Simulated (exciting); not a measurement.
Consider TlF, space group I4/mmm.

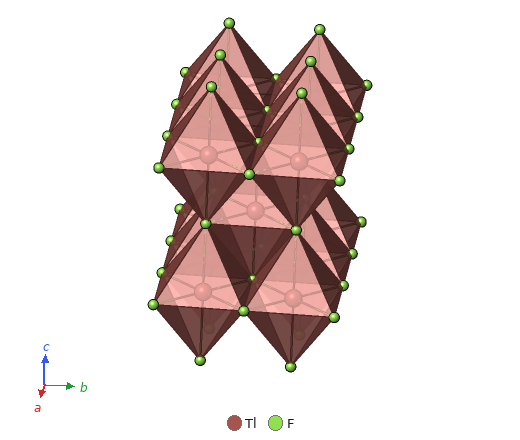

The structure (thallium brown, fluorine green). 2×1×1 conventional cells are drawn. Some periodic images of atoms are drawn too.

```xyz
2
Lattice="-1.9020 1.9020 3.0600 1.9020 -1.9020 3.0600 1.9020 1.9020 -3.0600" Properties=species:S:1:pos:R:3 pbc="T T T"
Tl    0.0000    0.0000    0.0000
F     0.0000    0.0000    3.0600
```

Absorber: atom 1, with 4 F at 2.69 Å and 2 F at 3.06 Å (distorted octahedral, site symmetry 4/mmm). Method: exciting, all-electron LAPW+lo, LDA, exchange and screened direct term (singlet BSE), 4×4×5 shifted k points, 18 conduction bands, |G+q| up to 3 bohr⁻¹ (2 in the exchange term), full RPA screening with nempty = 39, Lorentzian half width 2.83 eV.

Question: What does the Tl L₃ spectrum look like, and is there a bound core exciton?

Bound core exciton? No bright one: the first bright state (over 5 % of the brightest) lies at 0.53 eV from the Kohn–Sham onset and at 0.36 eV from the lowest bare transition of its own mesh; weaker or dark states reach down to -0.97 eV. Maxima (height): 10.8 eV (1.00).

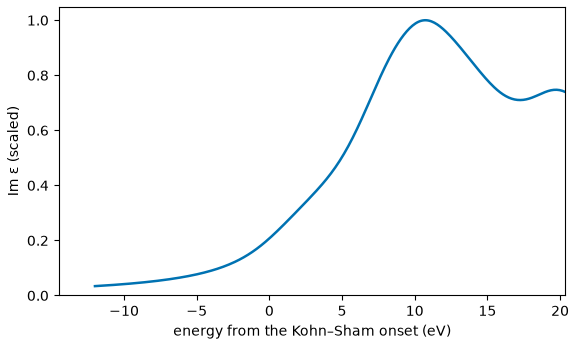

Energy from the Kohn–Sham onset, core level to the lowest empty state found on the meshes used; Im ε in relative units.

Binding energies aren't converged on 80 k points, and fine structure above the first lines is partly noise of the mesh. Exchange and the short-range direct term aren't converged in the kernel cutoff. The zero comes from the unshifted 4×4×5 ground-state mesh; it is exact only where the band minimum lies on that mesh. The conduction states carry no spin here, so the exchange coupling to the spinor core hole is only partly held. This core level is treated alone, with no coupling to its spin–orbit partner. The Kohn–Sham onset, 12524 eV, is no photon energy (tabulated edge of the element: 12658 eV): the scale needs a rigid shift. No quasiparticle correction widens the gap or stretches the bands. Vibrations and energy-dependent lifetimes are left out. The structure is a published determination, not relaxed.

Measured cost of this study's runs, whether or not they are used above (exciting, LDA, LAPW, TlF, 2 atoms, k-mesh 4×4×5), all on 2 MPI ranks of Arm Neoverse V1, shared host:

| run | empty bands | runs | wall time |
| --- | --- | --- | --- |
| SCF | – | 2 | 22 to 24 s each |
| core-level BSE | 18 | 1 | 25 min |

Each time is that of one step. Some steps read the files of earlier runs, which need not all be listed here.

[Banner, clock and machine lines of the logs are left out without a mark of their own.]

[Logs are printed without paths, hosts, clocks, repeated set-up lines and the standing remarks that a program may print on its own settings, such as how far it seeks lower states.]

[Hosts, paths, dates, database ids (printed as entryN), source tags and the programs' standing remarks are cut or masked in the printed files.]
